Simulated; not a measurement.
# AlRu: trial inputs

Aim: change settings of a sound input for AlRu at random, sound and unsound, see how each run ends, and step back from each failure until it runs.

Computed with an electronic-structure code (DFT PBE, scalar-relativistic, plane waves, PAW for the reference; the trials change it, as their inputs show, unless a step's input says otherwise).

16 further runs of the same task are left out: 5 that didn't finish, 11 set aside as unsound or not needed.

## Step 1: The system as given

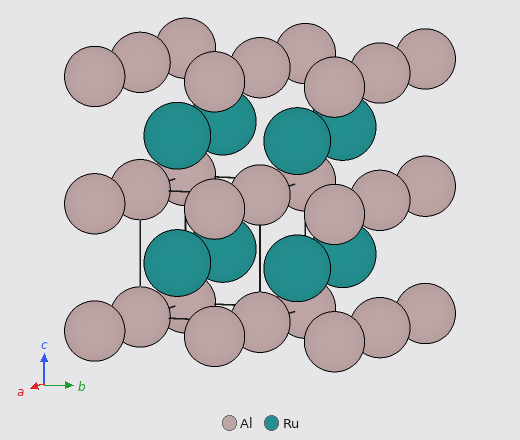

The starting structure, seen slightly off an axis (aluminium light grey, ruthenium teal). 2×2×2 cells are drawn. Atoms on the faces are drawn again on the opposite ones.

As a file:

```xyz
2
Lattice="2.9825 0.0000 0.0000 0.0000 2.9825 0.0000 0.0000 0.0000 2.9825" Properties=species:S:1:pos:R:3 pbc="T T T"
Al    0.0000    0.0000    0.0000
Ru    1.4912    1.4912    1.4912
```

Source of the structure: the Materials Project (structure only). It is taken as it stands there.

## Step 2: The reference input

Contents of input.yaml:

```yaml
crystal:
  lattice:
    - [2.98249544, 0.0, 0.0]
    - [0.0, 2.98249544, 0.0]
    - [0.0, 0.0, 2.98249544]
  atoms:
    - { symbol: Al, position: [0.0, 0.0, 0.0] }
    - { symbol: Ru, position: [0.5, 0.5, 0.5] }
basis:
  ecutwfc: 420
kpoints:
  mp_grid: { grid: [6, 6, 6] }
hamiltonian:
  xc: pbe
scf:
  occupations: { method: gaussian, width: 0.1 }
output:
  forces: true
  stress: true
  eigenvalues: true
```

It was run beforehand and gave: -3208.7277 eV/atom at zero smearing, pressure 4.51 GPa, largest force 0.000 eV/Å, no gap on the mesh, in 6 SCF cycles and 2.2 s.

Settings here are deliberately varied, not converged. Energies are extrapolated to zero smearing. Many trials also carry a cap on SCF cycles, which stays when other changes are undone.

## Step 3: Trial 1

input.yaml, as its differences from that of step 2:

```diff
@@ -11,3 +11,3 @@
 kpoints:
-  mp_grid: { grid: [6, 6, 6] }
+  mp_grid: { grid: [2, 2, 2] }
 hamiltonian:
@@ -15,3 +15,3 @@
 scf:
-  occupations: { method: gaussian, width: 0.1 }
+  occupations: { method: cold, width: 0.013 }
 output:
@@ -20 +20,5 @@
   eigenvalues: true
+relax:
+  adjacent_minimum: "off"
+  f_tol: 0.002
+  max_steps: 30
```

Run with:

```console
> dft run input.yaml --threads 1 --pin off --max-ram 1331MiB --backend cpu --events-out ev --progress --plain --runs-dir out
```

Log, shortened:

```text
Warning: output.stress: scf.convergence.dr2_threshold = 1e-7 eV (the SCF's general default) is looser than the 2e-10 eV advised for a printed stress (1e-10 eV for each atom of the cell: 2). What an SCF threshold leaves in a stress goes as its square root, and in the free energy as the [...]
Warning: RAYON_NUM_THREADS=1 ignored (pool sized by the plan → 1); use --threads N
[...]
Pseudopotentials: kind: paw
Pseudopotential: Al, paw, valence charge 3, recommended cutoff 420 eV (normal), Al.paw
Pseudopotential: Ru, paw, valence charge 16, recommended cutoff 420 eV (normal), Ru.paw
Functional definition: PBE
[...]
Crystal: 2 atoms, lattice volume = 26.530 Å³
Basis set: ecut = 420 eV, 485 PW (Γ), exchange–correlation on 40×40×40 points (8 copies of the dense FFT grid, shifted against one another)
Bands: 14, of which v1, the nominal top of the filled ones, is band 10 counted from 1 (9 counted from 0)
Symmetry: 48 space group operations
Space group: Pm-3m (ITA 221), of the structure as read, at distance tolerance 3.0e-5 Å
k-points: 4 of 8
[...]
SCF iter   1: F=—  HF=-6416.870000 eV  |F-HF|=—  |Δ(HF+E_count)|=         —  Δρ=4.84e-2  dr2=3.27e-1  ethr=1.77e-3  ⟨swp⟩=6.0  Hψ=313  notcnv=0
[...]
SCF iter   7: F=-6416.777613 eV  HF=-6416.777613 eV  |F-HF|=6.64e-11  |Δ(HF+E_count)|=   2.91e-8  S|Δr|=    0.00e0  Δρ=4.28e-6  dr2=1.47e-9  ethr=5.26e-10  ⟨swp⟩=5.5  Hψ=284  notcnv=0
[...]
relax step   1: F+E_penalty+E_count = -6416.77761298 eV  Δ(F+E_penalty+E_count) = +0.000e0 eV  max|allowed force component| = 2.019e-27 eV/Å  Δτ_max = 0.0000 Å  (7 SCF iters, accepted)
SCF converged after 7 iterations
Stability not checked: this state was not tested for a lower state beside it, because cold or Methfessel-Paxton smearing, or corrected tetrahedra, fill the levels in a way that the test cannot read (fill_not_monotonic; see scf.lower_state_search)
Free energy (F): -6416.777613 eV
[...]
E sigma→0 (E₀):  -6416.777215 eV
Entropy (-TS):   -0.001192 eV (-0.596 meV/atom)
Fermi energy:    16.376262 eV
[...]
--- Forces (eV/Å), atoms counted from 1 ---
  atom   1  Al    -0.00000000    -0.00000000     0.00000000
  atom   2  Ru     0.00000000     0.00000000     0.00000000
[...]
--- Stress (GPa, compression-positive) ---
       12.474056       0.000000       0.000000
       -0.000000      12.474056      -0.000000
        0.000000       0.000000      12.474056
  P = ⅓ Tr σ = 12.4741 GPa (124.741 kbar)
--- Band table (eV) ---
  k-point 0: bands = ["-56.0084", "-25.9379", "-25.9379", "-25.9379", "6.6340", "12.3682", "12.3682", "16.1286", "16.1286", "16.1286", "22.5203", "22.5203", "22.5203", "27.2876"]
[...]
--- Relaxed structure (1 steps of the walk, 1 accepted, 0 SCFs on fresh bases) ---
  F+E_penalty+E_count = -6416.77761298 eV   max|allowed force component| = 2.019e-27 eV/Å
  atoms:
    - { symbol: Al, position: [0.0, 0.0, 0.0] }
    - { symbol: Ru, position: [0.49999999999999994, 0.49999999999999994, 0.49999999999999994] }
```

Wall time 1.8 s (1 thread of an x86-64 CPU, shared host); peak memory 0.28 GiB.

The relaxation ends after 1 steps and 7 SCF iterations, 0.00 meV per atom under its start, at 13.27 Å³/atom: energy 339 meV per atom above the reference, pressure 12.47 GPa, no gap on the mesh.

## Step 4: Trial 2

Contents of input.yaml:

```yaml
crystal:
  lattice:
    - [2.98249544, 0.0, 0.0]
    - [0.0, 2.98249544, 0.0]
    - [0.0, 0.0, 2.98249544]
  atoms:
    - { symbol: Al, position: [0.0, 0.0, 0.0] }
    - { symbol: Ru, position: [0.5, 0.5, 0.5], spin: 1.0 }
  symmetry: { time_reversal: false }
basis:
  ecutwfc: 420
  ecutrho_ratio: 4
kpoints:
  mp_grid: { kspacing: 0.8 }
hamiltonian:
  xc: pbe
scf:
  occupations: { method: gaussian, width: 0.1 }
  lower_state_search: "off"
  convergence: { dr2_threshold: "1e-2 eV" }
output:
  forces: true
  stress: true
  eigenvalues: true
  populations: true
magnetization:
  spin_polarized: true
```

Run with:

```console
> dft run input.yaml --threads 1 --pin off --max-ram 1331MiB --backend cpu --events-out ev --progress --plain --runs-dir out
```

Log:

```text
Error: inconsistent input (crystal.symmetry.time_reversal, crystal.symmetry.detect): time_reversal: false is refused where crystal.symmetry.detect is not typed false — with detection left on, false cannot take time reversal from the run: detection, or the section that takes its place, decides whether it is kept; type detect: false (a key that needs symmetry detection or time reversal refuses this as the deck is read) to solve every point of the mesh, or of kpoints.list, by itself, or drop time_reversal
```

It took 0.07 s on 1 thread, shared host; peak memory 0.05 GiB.

The program refuses the input.

## Step 5: Trial 2, with the symmetry keys set back

input.yaml, as its differences from that of step 4:

```diff
@@ -8,3 +8,2 @@
     - { symbol: Ru, position: [0.5, 0.5, 0.5], spin: 1.0 }
-  symmetry: { time_reversal: false }
 basis:
```

Run with:

```console
> dft run input.yaml --threads 1 --pin off --max-ram 1331MiB --backend cpu --events-out ev --progress --plain --runs-dir out
```

Log, shortened:

```text
Warning: scf.convergence.dr2_threshold = 1e-2 eV is looser than this run's default, which is 1e-7 eV or tighter. The error in the forces grows as the threshold's square root, so leave the key out unless less accurate forces are enough
Warning: output.stress: scf.convergence.dr2_threshold = 1e-2 eV is looser than the 2e-10 eV advised for a printed stress (1e-10 eV for each atom of the cell: 2). What an SCF threshold leaves in a stress goes as its square root, and in the free energy as the threshold itself, and one [...]
Warning: RAYON_NUM_THREADS=1 ignored (pool sized by the plan → 1); use --threads N
[...]
Pseudopotentials: kind: paw
Pseudopotential: Al, paw, valence charge 3, recommended cutoff 420 eV (normal), Al.paw
Pseudopotential: Ru, paw, valence charge 16, recommended cutoff 420 eV (normal), Ru.paw
Functional definition: PBE
[...]
Crystal: 2 atoms, lattice volume = 26.530 Å³
Basis set: ecut = 420 eV, 485 PW (Γ), exchange–correlation on 40×40×40 points (8 copies of the dense FFT grid, shifted against one another)
Bands: 14, of which v1, the nominal top of the filled ones, is band 10 counted from 1 (9 counted from 0)
Symmetry: 48 space group operations
Space group: Pm-3m (ITA 221), of the structure as read, at distance tolerance 3.0e-5 Å
[...]
WARN: the starting moments were not kept: the SCF closed with an absolute magnetisation of 1.8e-5 μB, where they sum to 1 μB in size (1 site). That is at most 0.1 of that sum. Measured as dr2_m measures the in/out step, that magnetisation stands 5.0e-11 eV from none, at or under the [...]
SCF converged after 18 iterations
Magnetization: 0.0000 μB (9.5000 up, 9.5000 down)
Absolute magnetization: 0.0000 μB (∫|ρ↑−ρ↓|, with the PAW one-centre terms)
Spin contamination: 0.0000 ħ² per cell (⟨S²⟩ above its minimum at these occupations)
Per-site moments (μB) at R_I (Å): [(2.294115975703513e-6, 1.0654531873058894), (8.451142893457886e-6, 1.0654531873058894)]
Free energy (F): -6417.199434 eV
[...]
E sigma→0 (E₀):  -6417.190390 eV
Entropy (-TS):   -0.018087 eV (-9.044 meV/atom)
Fermi energy:    15.997566 eV
[...]
--- Forces (eV/Å), atoms counted from 1 ---
  atom   1  Al    -0.00000000    -0.00000000    -0.00000000
  atom   2  Ru     0.00000000     0.00000000    -0.00000000
[...]
--- Stress (GPa, compression-positive) ---
        6.231167      -0.000000       0.000000
       -0.000000       6.231167       0.000000
        0.000000       0.000000       6.231167
  P = ⅓ Tr σ = 6.2312 GPa (62.312 kbar)
--- Band table (eV; the first three rows and the last of 8) ---
  k-point 0 ↑: bands = ["-55.5140", "-25.4642", "-25.4642", "-25.4642", "6.5744", "12.7020", "12.7020", "16.4552", "16.4552", "16.4552", "22.4040", "22.4040", "22.4040", "27.2731"]
[...]
--- Löwdin populations: 2 sites ---
  site symbol       q [e]    m [muB]
     0     Al      2.8493     0.0000
     1     Ru     16.0260     0.0000
  spilling = 0.006562 (of n_electrons = 19.000000)
```

Wall time 3.9 s (1 thread of an x86-64 CPU, shared host); peak memory 0.27 GiB.

The run converges in 18 SCF iterations on 4 irreducible k-points: energy 133 meV per atom above the reference, pressure 6.23 GPa, no gap on the mesh, cell moment 0.00 μB. It warns that the SCF threshold is loose for the forces; that the starting moments were lost; that the typed SCF threshold is loose for the stress.

## Step 6: Trial 3

Contents of input.yaml:

```yaml
crystal:
  lattice:
    - [2.98249544, 0.0, 0.0]
    - [0.0, 2.98249544, 0.0]
    - [0.0, 0.0, 2.98249544]
  atoms:
    - { symbol: Al, position: [0.0, 0.1676448498, 0.0] }
    - { symbol: Ru, position: [0.5, 0.5, 0.5] }
basis:
  ecutwfc: 420
kpoints:
  mp_grid: { grid: [2, 2, 2], shift: [0, 0, 0.5] }
hamiltonian:
  xc: pbe
  dispersion: rvv10
scf:
  occupations: { method: gaussian, width: 0.1 }
  n_extra_bands: 2
  max_iter: 59
output:
  forces: true
  stress: true
  eigenvalues: true
```

Run with:

```console
> dft run input.yaml --threads 1 --pin off --max-ram 1331MiB --backend cpu --events-out ev --progress --plain --runs-dir out
```

Log:

```text
Error: inconsistent input (hamiltonian.dispersion, hamiltonian.xc): `dispersion: rvv10` has no transferable b for PBE exchange — Sabatini et al. (2013) fitted b=6.3 to rPW86, and the PBE refits of Peng & Perdew (2017) are task-dependent (b=6.6 S22 / b=10.0 layered). Use `xc: {exchange: rpw86, correlation: pbe}` for the original rVV10 or `xc: r2scan` for the r²SCAN+rVV10 pairing
```

Wall time 0.12 s (1 thread, shared host); peak memory 0.05 GiB.

The program refuses the input.

[end of part 1 of 2]
